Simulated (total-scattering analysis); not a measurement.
# Liquid (K₀.₅₅,Cs₀.₂₉,Li₀.₁₆)Cl: structure factor

Liquid (K₀.₅₅,Cs₀.₂₉,Li₀.₁₆)Cl at 1600 K, in a periodic box of 800 atoms; classical molecular dynamics, Lennard-Jones and Coulomb ion parameters for SPC/E (Joung and Cheatham, J. Phys. Chem. B 112, 9020 (2008)), full charges. The density is 1.44 g/cm³. All curves are averages over 8.4 ps. How it was made: 800 atoms placed at random at 2.06 g/cm³, melted at 1800 K for 8 ps, cooled at 100 K/ps. Whether it lies above its melting point isn't tested.

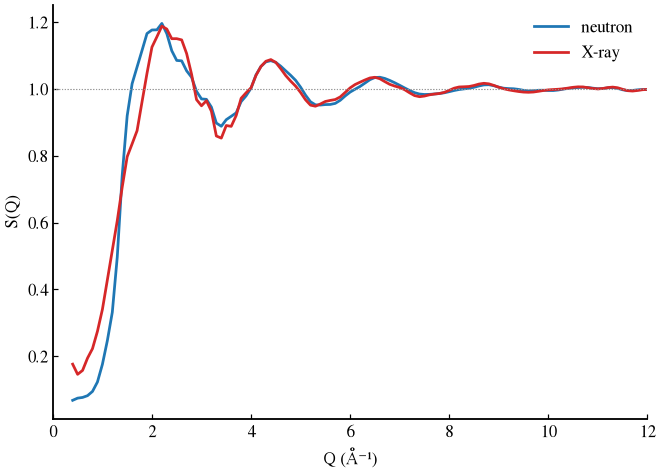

The X-ray curve is highest at Q = 2.23 Å⁻¹ (S ≈ 1.2), the neutron curve at 2.19 Å⁻¹ (S ≈ 1.2). The two differ because they weigh the pairs of atoms differently: Cs–K counts for 17 % with X-rays (at Q = 0, by the numbers of electrons) and 4 % with neutrons, Cl–Cl for 15 % and 56 %. Li scatters neutrons with a negative length, so its pairs with other elements enter the neutron curve upside down. A peak at 2.23 Å⁻¹, the first clear one of the X-ray curve, means a repeat length of 2π/2.23 = 2.82 Å.

| pair (the largest shares) | share for X-rays at Q = 0 (%) | share for neutrons (%) |
| --- | --- | --- |
| Cl–Cl | 15.0 | 55.6 |
| Cs–Cl | 28.2 | 18.2 |
| K–Cl | 18.4 | 23.3 |
| Cs–K | 17.3 | 3.8 |
| Cs–Cs | 13.2 | 1.5 |
| K–K | 5.6 | 2.4 |

Unless a measurement is named, the values are calculated.

Cost of the run (LAMMPS, dynamics of 29157 steps in all, Cs116K219Li65Cl400, 800 atoms): 61 s of wall time on 1 thread of AMD EPYC 9R45 (Zen 5), shared host.
